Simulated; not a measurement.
## Single-point calculation of CH2B

- system: CH2B, multiplicity 2
- method: UKS PBE-D4/def2-TZVPP

The geometry comes from this level: PBE0-D4/def2-TZVP.

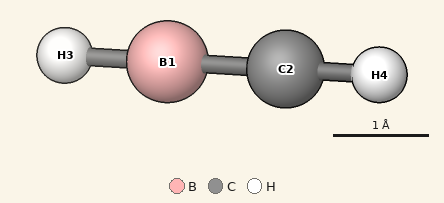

**Figure 1.** The structure as given in the input (ball-and-stick view, seen at a tilt; atoms are numbered from 1 in the order of the input).

## The input
```yaml
crystal:
  periodic: [false, false, false]
  atoms:
    - {symbol: B, position_ang: [0.062678, -0.573718, 0.297399]}
    - {symbol: C, position_ang: [-0.067657, 0.619172, -0.320953]}
    - {symbol: H, position_ang: [0.175851, -1.609664, 0.834410]}
    - {symbol: H, position_ang: [-0.170874, 1.564208, -0.810856]}
basis:
  gaussian: {orbitals: def2-TZVPP}
magnetization: {spin_polarized: true, initial_magnetization: 1}
hamiltonian: {xc: pbe, dispersion: d4}
```

Run as:
```bash
dft run in.yaml --threads 2 --pin off --events-out ev --progress --plain --max-ram 4352MiB
```

## What the program printed
```
Functional definition: PBE
  name "PBE"
  cite "Perdew, Burke & Ernzerhof, Phys. Rev. Lett. 77, 3865 (1996) doi:10.1103/PhysRevLett.77.3865"
  parent pbe
  parameter kappa = 0.804
  parameter beta = 0.06672455060314922
  exchange = pbe_x(kappa = kappa, mu = beta*pi^2/3)
  correlation = pbe_c(beta = beta)
467 factors; their error is unknown
mean field evaluation 1: about -1734.8103 eV, gradient 3.1e1 eV
mean field evaluation 2: about -1724.1357 eV, gradient 4.7e1 eV
mean field evaluation 4: about -1739.8004 eV, gradient 3.7e0 eV
mean field evaluation 8: about -1739.8743 eV, gradient 3.1e-2 eV
mean field evaluation 16: about -1739.8743 eV, gradient 3.1e-5 eV
mean field evaluation 32: about -1739.8743 eV, gradient 1.4e-5 eV
mean field -1739.87432730 eV, -63.9392021992 hartree, gradient 6.8e-6 eV, S^2 0.752997; 2 other end points of the search recorded, 0 dependent functions left out
reference -1739.87436064 eV, -63.9392034244 hartree; 7, 6 occupied and 83, 84 virtual orbitals, 467 factors
Total energy: -1739.90787215 eV, -63.9404349495 hartree
```

## Key numbers

- outcome: converged
- total energy: −1739.9079 eV
- mean-field energy: −1739.8744 eV
- dispersion energy: −0.0335 eV
- ⟨S²⟩: 0.753
- SCF solution under orbital rotations: stable
- hardware: 2 threads of Arm Neoverse V1, 23 GiB of memory available, shared host
- wall time: 5 s (CPU time 9.6 s)
- peak memory: 0.12 GiB
